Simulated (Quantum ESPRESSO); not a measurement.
# Phonon dispersion of MgO

Periclase (MgO) in the cubic space group Fm3̄m, a = 4.160 Å. The phonons were computed with LDA in Quantum ESPRESSO from force constants that density-functional perturbation theory gave on 4 × 4 × 4 wavevectors, at the computed lattice constants. The density of states beside it is slightly smoothed.

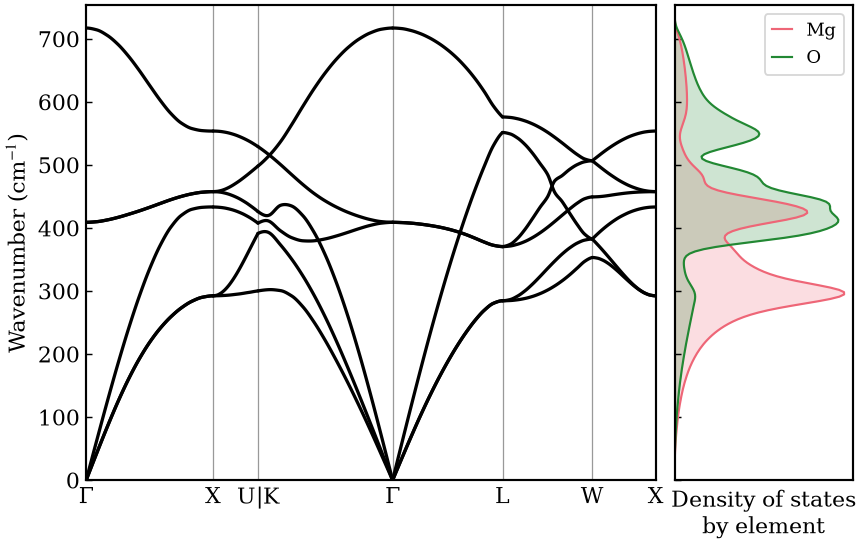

With two atoms in the primitive cell there are six branches, three of them acoustic. In the lowest 30 % of the frequency range Mg has 67 % of the density of states, in the highest quarter O has 79 %. Half of the modes lie below 411 cm⁻¹, and the density of states is highest near 424 cm⁻¹.

```
point            frequencies (cm⁻¹)
    Γ       0.0 (3×), 409 (2×), 717
    X  293 (2×), 434, 458 (2×), 554
 U, K  300, 392, 408, 426, 498, 529
    L  285 (2×), 371 (2×), 552, 576
    W  353, 383 (2×), 450, 507 (2×)
```

Measured cost of this study's runs, whether or not they are used above (LDA, MgO, 2 atoms, k-mesh 12×12×12, cutoff 84 Ry), on shared hosts:

| program | run | q-mesh | hardware | wall time |
| --- | --- | --- | --- | --- |
| Quantum ESPRESSO's pw.x | SCF | – | 4 MPI ranks of Arm Neoverse V1 | 7.3 s |
| Quantum ESPRESSO's ph.x | phonons by linear response | 4×4×4 | 4 MPI ranks of Arm Neoverse V1 | 61 min |
| Quantum ESPRESSO's matdyn.x | phonon dispersion | 4×4×4 | 1 thread of Arm Neoverse V1 | 0.49 s |

Each time is that of one step. Some steps read the files of earlier runs, which need not all be listed here.

[This study's Quantum ESPRESSO runs used version 7.5.]
